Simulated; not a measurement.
# C₄H₁₁Al: a spread of methods and bases

Aim: run C₄H₁₁Al under a spread of inputs, and see what each costs and gives.

Program: an electronic-structure code, Gaussian basis. Level of theory: the settings change from run to run. These are calculated values, not measurements.

## Step 1: The molecule

An earlier PBE0-D4 in a triple-zeta def2 set relaxation fixed the geometry.

16 atoms, charge 0, spin multiplicity 1.

Atoms are counted from 1 here; the program's logs count them from 0.

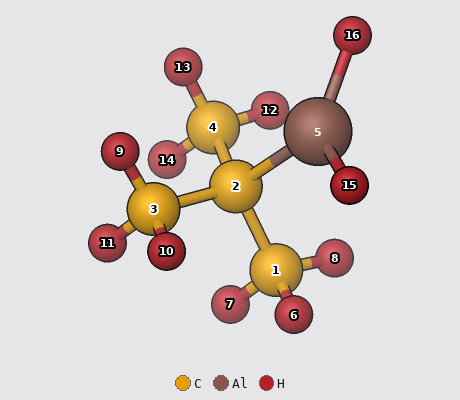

The structure; carbon amber, aluminium brown, hydrogen red; atoms are numbered from 1 in the order of the file.

As a file:

```mol
C4H11Al
  3D, bonds by distance, orders not assigned

 16 15  0  0  0  0  0  0  0  0999 V2000
   -0.5343    0.5807   -1.2958 C   0  0
   -0.0114   -0.0298    0.0057 C   0  0
    1.4515    0.3805    0.1886 C   0  0
   -0.1089   -1.5503   -0.0676 C   0  0
   -1.0490    0.7183    1.5159 Al  0  0
   -0.4851    1.6742   -1.2890 H   0  0
    0.0672    0.2353   -2.1491 H   0  0
   -1.5710    0.2945   -1.5027 H   0  0
    1.8967   -0.0537    1.0903 H   0  0
    1.5729    1.4670    0.2460 H   0  0
    2.0552    0.0328   -0.6622 H   0  0
   -1.1385   -1.8905   -0.2126 H   0  0
    0.2670   -2.0315    0.8402 H   0  0
    0.4832   -1.9357   -0.9099 H   0  0
   -1.0709    2.2984    1.7149 H   0  0
   -1.8476   -0.2130    2.5315 H   0  0
  1  2  8  0
  2  3  8  0
  2  4  8  0
  2  5  8  0
  1  6  8  0
  1  7  8  0
  1  8  8  0
  3  9  8  0
  3 10  8  0
  3 11  8  0
  4 12  8  0
  4 13  8  0
  4 14  8  0
  5 15  8  0
  5 16  8  0
M  END
```

## Step 2: r2SCAN50/aug-pcseg-2

This run has finite nuclei, D4 dispersion.

in.yaml

```yaml
crystal:
  periodic: [false, false, false]
  atoms:
    - {symbol: C, position_ang: [-0.534258, 0.580749, -1.295787]}
    - {symbol: C, position_ang: [-0.011434, -0.029821, 0.005710]}
    - {symbol: C, position_ang: [1.451493, 0.380538, 0.188578]}
    - {symbol: C, position_ang: [-0.108879, -1.550257, -0.067588]}
    - {symbol: Al, position_ang: [-1.048991, 0.718304, 1.515852]}
    - {symbol: H, position_ang: [-0.485121, 1.674212, -1.289031]}
    - {symbol: H, position_ang: [0.067229, 0.235272, -2.149077]}
    - {symbol: H, position_ang: [-1.571019, 0.294528, -1.502670]}
    - {symbol: H, position_ang: [1.896677, -0.053690, 1.090342]}
    - {symbol: H, position_ang: [1.572873, 1.466965, 0.246045]}
    - {symbol: H, position_ang: [2.055213, 0.032835, -0.662243]}
    - {symbol: H, position_ang: [-1.138544, -1.890514, -0.212641]}
    - {symbol: H, position_ang: [0.267031, -2.031458, 0.840230]}
    - {symbol: H, position_ang: [0.483230, -1.935662, -0.909870]}
    - {symbol: H, position_ang: [-1.070885, 2.298427, 1.714938]}
    - {symbol: H, position_ang: [-1.847617, -0.213027, 2.531515]}
basis:
  gaussian: {orbitals: aug-pcseg-2, nuclear_model: gaussian}
hamiltonian: {xc: {name: r2SCAN50}, dispersion: d4}
output: {forces: true}
```

Launch:

```console
$ dft run in.yaml --threads 4 --pin off --events-out ev --progress --plain --max-ram 10444MiB
```

Standard output:

```text
Functional definition: r2SCAN50
  name "r2SCAN50"
  cite "Bursch, Neugebauer, Ehlert & Grimme, J. Chem. Phys. 156, 134105 (2022) doi:10.1063/5.0086040"
  cite "Furness, Kaplan, Ning, Perdew & Sun, J. Phys. Chem. Lett. 11, 8208 (2020) doi:10.1021/acs.jpclett.0c02405"
  cite "Furness, Kaplan, Ning, Perdew & Sun, J. Phys. Chem. Lett. 11, 9248 (2020) doi:10.1021/acs.jpclett.0c03077"
  parent r2scan
  parameter a = 0.5
  parameter k0 = 0.174
  parameter k1 = 0.065
  parameter a1 = 4.9479
  exchange = (1 - a)*r2scan_x(k0 = k0, k1 = k1, a1 = a1) + a*exact_x
  correlation = r2scan_c
1988 factors; their error is unknown
mean field evaluation 1: about -10911.0328 eV, gradient 6.5e1 eV
mean field evaluation 2: about -10910.6285 eV, gradient 6.5e1 eV
mean field evaluation 4: about -10921.3916 eV, gradient 2.7e0 eV
mean field evaluation 8: about -10921.4725 eV, gradient 5.1e-1 eV
mean field evaluation 16: about -10921.4728 eV, gradient 2.3e-5 eV
mean field -10921.47277945 eV, -401.3567218045 hartree, gradient 2.3e-5 eV, S^2 0.000000; 0 other end points of the search recorded, 0 dependent functions left out
the calculation of the forces begins
reference -10921.47279547 eV, -401.3567223933 hartree; 24, 24 occupied and 463, 463 virtual orbitals, 1988 factors
Total energy: -10921.58597621 eV, -401.3608817090 hartree
Atom 0 at    -0.534258     0.580749    -1.295787 Å, force     0.007121     0.014570    -0.112196 eV/Å
Atom 1 at    -0.011434    -0.029821     0.005710 Å, force    -0.003311     0.015688     0.009276 eV/Å
Atom 2 at     1.451493     0.380538     0.188578 Å, force     0.108580     0.003402    -0.039432 eV/Å
Atom 3 at    -0.108879    -1.550257    -0.067588 Å, force     0.016716    -0.092947    -0.034187 eV/Å
Atom 4 at    -1.048991     0.718304     1.515852 Å, force     0.019382    -0.012628    -0.026562 eV/Å
Atom 5 at    -0.485121     1.674212    -1.289031 Å, force    -0.012044    -0.339556     0.007842 eV/Å
Atom 6 at     0.067229     0.235272    -2.149077 Å, force    -0.185168     0.104242     0.273840 eV/Å
Atom 7 at    -1.571019     0.294528    -1.502670 Å, force     0.319042     0.084687     0.074177 eV/Å
Atom 8 at     1.896677    -0.053690     1.090342 Å, force    -0.147773     0.130971    -0.274455 eV/Å
Atom 9 at     1.572873     1.466965     0.246045 Å, force    -0.048060    -0.335982    -0.017747 eV/Å
Atom 10 at     2.055213     0.032835    -0.662243 Å, force    -0.196694     0.106350     0.264922 eV/Å
Atom 11 at    -1.138544    -1.890514    -0.212641 Å, force     0.316869     0.115408     0.045535 eV/Å
Atom 12 at     0.267031    -2.031458     0.840230 Å, force    -0.115221     0.158662    -0.278177 eV/Å
Atom 13 at     0.483230    -1.935662    -0.909870 Å, force    -0.183384     0.130104     0.262054 eV/Å
Atom 14 at    -1.070885     2.298427     1.714938 Å, force     0.004683    -0.193524    -0.028494 eV/Å
Atom 15 at    -1.847617    -0.213027     2.531515 Å, force     0.099262     0.110553    -0.126397 eV/Å
Dipole moment:     0.064125    -0.049758    -0.095904 e Å
```

Run time: 11 s. Hardware: 4 threads of AMD EPYC 9R45, shared host; peak memory 3 GiB.

Largest force 0.347 eV/Å, dipole 0.60 D.

## Step 3: BHLYP/ANO-RCC-VTZP

Options: a point charge of -1.00 e beside it.

Edit in.yaml of step 2 so:

```diff
@@ -20,4 +20,4 @@
 basis:
-  gaussian: {orbitals: aug-pcseg-2, nuclear_model: gaussian}
-hamiltonian: {xc: {name: r2SCAN50}, dispersion: d4}
+  gaussian: {orbitals: ANO-RCC-VTZP, point_charges: [{charge: -1.00, position_ang: [5.073, -0.594, 0.696]}]}
+hamiltonian: {xc: {name: BHLYP}}
 output: {forces: true}
```

Launched as before.

Standard output:

```text
Functional definition: BHLYP
  name "BHLYP"
  cite "Becke, J. Chem. Phys. 98, 1372 (1993) doi:10.1063/1.464304"
  cite "Becke, Phys. Rev. A 38, 3098 (1988) doi:10.1103/PhysRevA.38.3098"
  cite "Lee, Yang & Parr, Phys. Rev. B 37, 785 (1988) doi:10.1103/PhysRevB.37.785"
  parameter a = 0.5
  exchange = (1 - a)*b88_x + a*exact_x
  correlation = lyp_c
2106 factors; their error is unknown
mean field evaluation 1: about -10928.2015 eV, gradient 6.1e1 eV
mean field evaluation 2: about -10927.3769 eV, gradient 6.2e1 eV
mean field evaluation 4: about -10937.0640 eV, gradient 2.8e0 eV
mean field evaluation 8: about -10937.0851 eV, gradient 9.6e-2 eV
mean field evaluation 16: about -10937.0673 eV, gradient 2.5e-5 eV
mean field -10937.06734159 eV, -401.9298113931 hartree, gradient 2.5e-5 eV, S^2 0.000000; 0 other end points of the search recorded, 0 dependent functions left out
the calculation of the forces begins
reference -10937.06759250 eV, -401.9298206136 hartree; 24, 24 occupied and 284, 284 virtual orbitals, 2106 factors
Total energy: -10937.06759250 eV, -401.9298206136 hartree
Relativity: scalar
Atom 0 at    -0.534258     0.580749    -1.295787 Å, force    -0.092155     0.033602    -0.298295 eV/Å
Atom 1 at    -0.011434    -0.029821     0.005710 Å, force    -0.188344     0.142166     0.051818 eV/Å
Atom 2 at     1.451493     0.380538     0.188578 Å, force     0.290366    -0.014732     0.065746 eV/Å
Atom 3 at    -0.108879    -1.550257    -0.067588 Å, force    -0.018854    -0.308364    -0.053548 eV/Å
Atom 4 at    -1.048991     0.718304     1.515852 Å, force     0.290873    -0.057017    -0.050451 eV/Å
Atom 5 at    -0.485121     1.674212    -1.289031 Å, force     0.000600    -0.304730    -0.001846 eV/Å
Atom 6 at     0.067229     0.235272    -2.149077 Å, force    -0.157445     0.115390     0.250543 eV/Å
Atom 7 at    -1.571019     0.294528    -1.502670 Å, force     0.217391     0.077359     0.025001 eV/Å
Atom 8 at     1.896677    -0.053690     1.090342 Å, force     0.025324     0.151355    -0.414403 eV/Å
Atom 9 at     1.572873     1.466965     0.246045 Å, force    -0.029793    -0.303686    -0.012952 eV/Å
Atom 10 at     2.055213     0.032835    -0.662243 Å, force    -0.107714     0.110726     0.438787 eV/Å
Atom 11 at    -1.138544    -1.890514    -0.212641 Å, force     0.210938     0.073836     0.025182 eV/Å
Atom 12 at     0.267031    -2.031458     0.840230 Å, force    -0.068116     0.158849    -0.298125 eV/Å
Atom 13 at     0.483230    -1.935662    -0.909870 Å, force    -0.147436     0.120602     0.293537 eV/Å
Atom 14 at    -1.070885     2.298427     1.714938 Å, force    -0.105300    -0.166431     0.033011 eV/Å
Atom 15 at    -1.847617    -0.213027     2.531515 Å, force     0.009019     0.151455    -0.056496 eV/Å
Dipole moment:     0.449540    -0.107714    -0.073943 e Å
```

Wall time 8.5 s (4 threads of AMD EPYC 9R45, shared host); peak memory 1.7 GiB.

Largest force 0.465 eV/Å, dipole 2.25 D.

## Step 4: wB97X/cc-pVTZ-DK

Edit in.yaml of step 3 so:

```diff
@@ -20,4 +20,4 @@
 basis:
-  gaussian: {orbitals: ANO-RCC-VTZP, point_charges: [{charge: -1.00, position_ang: [5.073, -0.594, 0.696]}]}
-hamiltonian: {xc: {name: BHLYP}}
+  gaussian: {orbitals: cc-pVTZ-DK}
+hamiltonian: {xc: {name: wB97X}}
 output: {forces: true}
```

Same command.

Standard output:

```text
Functional definition: wB97X
  name "wB97X"
  cite "Chai & Head-Gordon, J. Chem. Phys. 128, 084106 (2008) doi:10.1063/1.2834918"
  cite "Becke, J. Chem. Phys. 107, 8554 (1997) doi:10.1063/1.475007"
  parameter omega = 0.3/bohr
  parameter cx = 0.157706
  parameter cx1 = 0.726479
  parameter cx2 = 1.04760
  parameter cx3 = -5.70635
  parameter cx4 = 13.2794
  parameter css1 = -4.33879
  parameter css2 = 18.2308
  parameter css3 = -31.7430
  parameter css4 = 17.2901
  parameter cos1 = 2.37031
  parameter cos2 = -11.3995
  parameter cos3 = 6.58405
  parameter cos4 = -3.78132
  # The coefficients of nought are those of the uniform gas.
  exchange = spin_sum(e_x_unif_sr(omega)*poly(b97_u_x, 1 - cx, cx1, cx2, cx3, cx4)) + cx*exact_x_sr(omega)
      + exact_x_lr(omega)
  correlation = spin_sum(e_c_pw_same_spin*poly(b97_u_same, 1, css1, css2, css3, css4))
      + integral(e_c_pw_opposite_spin*poly(b97_u_opposite, 1, cos1, cos2, cos3, cos4))
1595 factors; their error is unknown
450 factors; integrals over basis functions are off by at most 1.3e-5 eV
mean field evaluation 1: about -10932.3092 eV, gradient 4.9e1 eV
mean field evaluation 2: about -10934.4941 eV, gradient 4.0e1 eV
mean field evaluation 4: about -10938.1859 eV, gradient 1.9e0 eV
mean field evaluation 8: about -10938.2000 eV, gradient 6.9e-2 eV
mean field evaluation 16: about -10938.2094 eV, gradient 9.1e-5 eV
mean field -10938.20935480 eV, -401.9717796042 hartree, gradient 3.1e-5 eV, S^2 0.000000; 0 other end points of the search recorded, 0 dependent functions left out
the calculation of the forces begins
reference -10938.20931183 eV, -401.9717780250 hartree; 24, 24 occupied and 284, 284 virtual orbitals, 1595 factors
Total energy: -10938.20931183 eV, -401.9717780250 hartree
Relativity: scalar
Atom 0 at    -0.534258     0.580749    -1.295787 Å, force    -0.013407     0.031431    -0.153139 eV/Å
Atom 1 at    -0.011434    -0.029821     0.005710 Å, force    -0.098849     0.076142     0.145169 eV/Å
Atom 2 at     1.451493     0.380538     0.188578 Å, force     0.154901     0.013509    -0.030191 eV/Å
Atom 3 at    -0.108879    -1.550257    -0.067588 Å, force     0.013445    -0.143824    -0.037291 eV/Å
Atom 4 at    -1.048991     0.718304     1.515852 Å, force    -0.016399    -0.004689     0.020750 eV/Å
Atom 5 at    -0.485121     1.674212    -1.289031 Å, force    -0.002440    -0.044077    -0.001697 eV/Å
Atom 6 at     0.067229     0.235272    -2.149077 Å, force    -0.036607     0.022140     0.047930 eV/Å
Atom 7 at    -1.571019     0.294528    -1.502670 Å, force     0.042754     0.014679     0.009639 eV/Å
Atom 8 at     1.896677    -0.053690     1.090342 Å, force    -0.019676     0.020599    -0.036308 eV/Å
Atom 9 at     1.572873     1.466965     0.246045 Å, force    -0.003580    -0.044297    -0.002178 eV/Å
Atom 10 at     2.055213     0.032835    -0.662243 Å, force    -0.033118     0.022314     0.051119 eV/Å
Atom 11 at    -1.138544    -1.890514    -0.212641 Å, force     0.040642     0.013589     0.008065 eV/Å
Atom 12 at     0.267031    -2.031458     0.840230 Å, force    -0.016994     0.018984    -0.035091 eV/Å
Atom 13 at     0.483230    -1.935662    -0.909870 Å, force    -0.033052     0.019273     0.046454 eV/Å
Atom 14 at    -1.070885     2.298427     1.714938 Å, force    -0.000161    -0.042550    -0.005450 eV/Å
Atom 15 at    -1.847617    -0.213027     2.531515 Å, force     0.022541     0.026779    -0.027780 eV/Å
Dipole moment:     0.066000    -0.051506    -0.098633 e Å
```

It took 7 s on 4 threads of AMD EPYC 9R45, shared host; peak memory 1.4 GiB.

Largest force 0.191 eV/Å, dipole 0.62 D.

## Step 5: wB97M-V/x2c-TZVPPall

Options: relativity set to scalar, high accuracy.

Edit in.yaml of step 4 so:

```diff
@@ -20,4 +20,5 @@
 basis:
-  gaussian: {orbitals: cc-pVTZ-DK}
-hamiltonian: {xc: {name: wB97X}}
+  gaussian: {orbitals: x2c-TZVPPall}
+hamiltonian: {xc: {name: wB97M-V}, pseudopotentials: {relativity: scalar}}
+accuracy: high
 output: {forces: true}
```

The command is unchanged.

Standard output:

```text
Functional definition: wB97M-V
  name "wB97M-V"
  cite "Mardirossian & Head-Gordon, J. Chem. Phys. 144, 214110 (2016) doi:10.1063/1.4952647"
  cite "Becke, J. Chem. Phys. 107, 8554 (1997) doi:10.1063/1.475007"
  cite "Vydrov & Van Voorhis, J. Chem. Phys. 133, 244103 (2010) doi:10.1063/1.3521275"
  # Of w^i u^j: cxij and so on, Table III.
  parameter omega = 0.3/bohr
  parameter cx = 0.15
  parameter cx01 = 1.007
  parameter cx10 = 0.259
  parameter css00 = 0.443
  parameter css04 = -1.437
  parameter css10 = -4.535
  parameter css20 = -3.390
  parameter css43 = 4.278
  parameter cos00 = 1.000
  parameter cos10 = 1.358
  parameter cos20 = 2.924
  parameter cos21 = -8.812
  parameter cos60 = -1.390
  parameter cos61 = 9.142
  parameter b = 6.0
  parameter c = 0.01
  gx(w, u) = 1 - cx + cx01*u + cx10*w
  gss(w, u) = css00 + css04*u^4 + css10*w + css20*w^2 + css43*w^4*u^3
  gos(w, u) = cos00 + cos10*w + (cos20 + cos21*u)*w^2 + (cos60 + cos61*u)*w^6
  exchange = spin_sum(e_x_unif_sr(omega)*gx(b97_w, b97_u_x)) + cx*exact_x_sr(omega) + exact_x_lr(omega)
  correlation = spin_sum(e_c_pw_mod_same_spin*gss(b97_w, b97_u_same))
      + integral(e_c_pw_mod_opposite_spin*gos(b97_w_opposite, b97_u_opposite)) + vv10(b, c)
5804 factors; integrals over basis functions are off by at most 6.0e-8 eV
641 factors; integrals over basis functions are off by at most 2.3e-9 eV
mean field evaluation 1: about -10928.4472 eV, gradient 5.6e1 eV
mean field evaluation 2: about -10930.3141 eV, gradient 4.9e1 eV
mean field evaluation 4: about -10935.9173 eV, gradient 2.1e0 eV
mean field evaluation 8: about -10936.0178 eV, gradient 8.0e-2 eV
mean field evaluation 16: about -10936.0178 eV, gradient 2.5e-5 eV
mean field -10936.01781661 eV, -401.8912420614 hartree, gradient 6.4e-8 eV, S^2 0.000000; 0 other end points of the search recorded, 0 dependent functions left out
the calculation of the forces begins
reference -10936.01782291 eV, -401.8912422929 hartree; 24, 24 occupied and 296, 296 virtual orbitals, 5804 factors
Total energy: -10936.01782291 eV, -401.8912422929 hartree
Relativity: scalar
Atom 0 at    -0.534258     0.580749    -1.295787 Å, force    -0.039534     0.063296    -0.184628 eV/Å
Atom 1 at    -0.011434    -0.029821     0.005710 Å, force    -0.127957     0.087537     0.185505 eV/Å
Atom 2 at     1.451493     0.380538     0.188578 Å, force     0.196106     0.038485    -0.011032 eV/Å
Atom 3 at    -0.108879    -1.550257    -0.067588 Å, force     0.000167    -0.192139    -0.025424 eV/Å
Atom 4 at    -1.048991     0.718304     1.515852 Å, force    -0.048093     0.029311     0.069364 eV/Å
Atom 5 at    -0.485121     1.674212    -1.289031 Å, force    -0.002807    -0.068153     0.003814 eV/Å
Atom 6 at     0.067229     0.235272    -2.149077 Å, force    -0.038349     0.021234     0.064303 eV/Å
Atom 7 at    -1.571019     0.294528    -1.502670 Å, force     0.062157     0.017434     0.017891 eV/Å
Atom 8 at     1.896677    -0.053690     1.090342 Å, force    -0.032400     0.026490    -0.052214 eV/Å
Atom 9 at     1.572873     1.466965     0.246045 Å, force    -0.011758    -0.067390    -0.002571 eV/Å
Atom 10 at     2.055213     0.032835    -0.662243 Å, force    -0.048125     0.022742     0.057204 eV/Å
Atom 11 at    -1.138544    -1.890514    -0.212641 Å, force     0.061658     0.024904     0.010650 eV/Å
Atom 12 at     0.267031    -2.031458     0.840230 Å, force    -0.024009     0.033272    -0.053375 eV/Å
Atom 13 at     0.483230    -1.935662    -0.909870 Å, force    -0.038727     0.034488     0.056192 eV/Å
Atom 14 at    -1.070885     2.298427     1.714938 Å, force     0.006855    -0.161697    -0.027753 eV/Å
Atom 15 at    -1.847617    -0.213027     2.531515 Å, force     0.084816     0.090186    -0.107926 eV/Å
Dipole moment:     0.067327    -0.052097    -0.100500 e Å
```

Run time: 41 s. Hardware: 4 threads of AMD EPYC 9R45, shared host; peak memory 4.4 GiB.

Largest force 0.242 eV/Å, dipole 0.63 D.

## Step 6: SVWN5/def2-TZVPD

Set apart from the defaults: a point charge of -1.00 e beside it.

Edit in.yaml of step 5 so:

```diff
@@ -20,5 +20,3 @@
 basis:
-  gaussian: {orbitals: x2c-TZVPPall}
-hamiltonian: {xc: {name: wB97M-V}, pseudopotentials: {relativity: scalar}}
-accuracy: high
-output: {forces: true}
+  gaussian: {orbitals: def2-TZVPD, point_charges: [{charge: -1.00, position_ang: [5.705, 0.340, -0.462]}]}
+hamiltonian: {xc: {name: SVWN5}}
```

Launched as before.

Standard output:

```text
Functional definition: SVWN5
  name "SVWN5"
  cite "Dirac, Proc. Camb. Phil. Soc. 26, 376 (1930) doi:10.1017/S0305004100016108"
  cite "Slater, Phys. Rev. 81, 385 (1951) doi:10.1103/PhysRev.81.385"
  cite "Vosko, Wilk & Nusair, Can. J. Phys. 58, 1200 (1980) doi:10.1139/p80-159"
  exchange = slater_x
  correlation = vwn5_c
1521 factors; their error is unknown
mean field evaluation 1: about -10832.7306 eV, gradient 9.7e1 eV
mean field evaluation 2: about -10627.7265 eV, gradient 2.4e2 eV
mean field evaluation 4: about -10854.8940 eV, gradient 2.0e1 eV
mean field evaluation 8: about -10855.7923 eV, gradient 1.0e-1 eV
mean field evaluation 16: about -10855.7497 eV, gradient 6.6e-4 eV
mean field -10855.74965463 eV, -398.9414415163 hartree, gradient 2.6e-5 eV, S^2 0.000000; 0 other end points of the search recorded, 0 dependent functions left out
reference -10855.74971684 eV, -398.9414438023 hartree; 24, 24 occupied and 266, 266 virtual orbitals, 1521 factors
Total energy: -10855.74971684 eV, -398.9414438023 hartree
```

Run time: 1.1 s. Hardware: 4 threads of AMD EPYC 9R45, shared host.

## Step 7: PBE/6-31++G**

Edit in.yaml of step 6 so:

```diff
@@ -20,3 +20,4 @@
 basis:
-  gaussian: {orbitals: def2-TZVPD, point_charges: [{charge: -1.00, position_ang: [5.705, 0.340, -0.462]}]}
-hamiltonian: {xc: {name: SVWN5}}
+  gaussian: {orbitals: "6-31++G**"}
+hamiltonian: {xc: {name: PBE}}
+output: {forces: true}
```

The command is unchanged.

Standard output:

```text
Functional definition: PBE
  name "PBE"
  cite "Perdew, Burke & Ernzerhof, Phys. Rev. Lett. 77, 3865 (1996) doi:10.1103/PhysRevLett.77.3865"
  parent pbe
  parameter kappa = 0.804
  parameter beta = 0.06672455060314922
  exchange = pbe_x(kappa = kappa, mu = beta*pi^2/3)
  correlation = pbe_c(beta = beta)
1691 factors; their error is unknown
mean field evaluation 1: about -10889.5459 eV, gradient 9.7e1 eV
mean field evaluation 2: about -10714.5426 eV, gradient 2.4e2 eV
mean field evaluation 4: about -10912.5274 eV, gradient 2.4e1 eV
mean field evaluation 8: about -10913.8777 eV, gradient 2.7e-1 eV
mean field evaluation 16: about -10913.7618 eV, gradient 3.1e-4 eV
mean field -10913.76178245 eV, -401.0733478916 hartree, gradient 1.1e-5 eV, S^2 0.000000; 0 other end points of the search recorded, 0 dependent functions left out
the calculation of the forces begins
reference -10913.76187260 eV, -401.0733512045 hartree; 24, 24 occupied and 141, 141 virtual orbitals, 1691 factors
Total energy: -10913.76187260 eV, -401.0733512045 hartree
Atom 0 at    -0.534258     0.580749    -1.295787 Å, force    -0.078549     0.059857     0.024204 eV/Å
Atom 1 at    -0.011434    -0.029821     0.005710 Å, force    -0.009162    -0.011688     0.008480 eV/Å
Atom 2 at     1.451493     0.380538     0.188578 Å, force     0.004170     0.051731     0.090175 eV/Å
Atom 3 at    -0.108879    -1.550257    -0.067588 Å, force    -0.044912    -0.036898     0.055727 eV/Å
Atom 4 at    -1.048991     0.718304     1.515852 Å, force    -0.066180     0.038565     0.090685 eV/Å
Atom 5 at    -0.485121     1.674212    -1.289031 Å, force     0.013856     0.350994    -0.027293 eV/Å
Atom 6 at     0.067229     0.235272    -2.149077 Å, force     0.189442    -0.107046    -0.291004 eV/Å
Atom 7 at    -1.571019     0.294528    -1.502670 Å, force    -0.327571    -0.085214    -0.094431 eV/Å
Atom 8 at     1.896677    -0.053690     1.090342 Å, force     0.169510    -0.135575     0.276142 eV/Å
Atom 9 at     1.572873     1.466965     0.246045 Å, force     0.068093     0.345306     0.011140 eV/Å
Atom 10 at     2.055213     0.032835    -0.662243 Å, force     0.211765    -0.109889    -0.274723 eV/Å
Atom 11 at    -1.138544    -1.890514    -0.212641 Å, force    -0.322697    -0.132246    -0.050236 eV/Å
Atom 12 at     0.267031    -2.031458     0.840230 Å, force     0.118984    -0.176738     0.280612 eV/Å
Atom 13 at     0.483230    -1.935662    -0.909870 Å, force     0.189158    -0.138738    -0.271502 eV/Å
Atom 14 at    -1.070885     2.298427     1.714938 Å, force    -0.007537     0.202740     0.031638 eV/Å
Atom 15 at    -1.847617    -0.213027     2.531515 Å, force    -0.108373    -0.115160     0.140386 eV/Å
Dipole moment:     0.069336    -0.051699    -0.102652 e Å
```

Run time: 1.1 s. Hardware: 4 threads of AMD EPYC 9R45, shared host.

Largest force 0.364 eV/Å, dipole 0.64 D.

(Continued in part 2 of 2.)
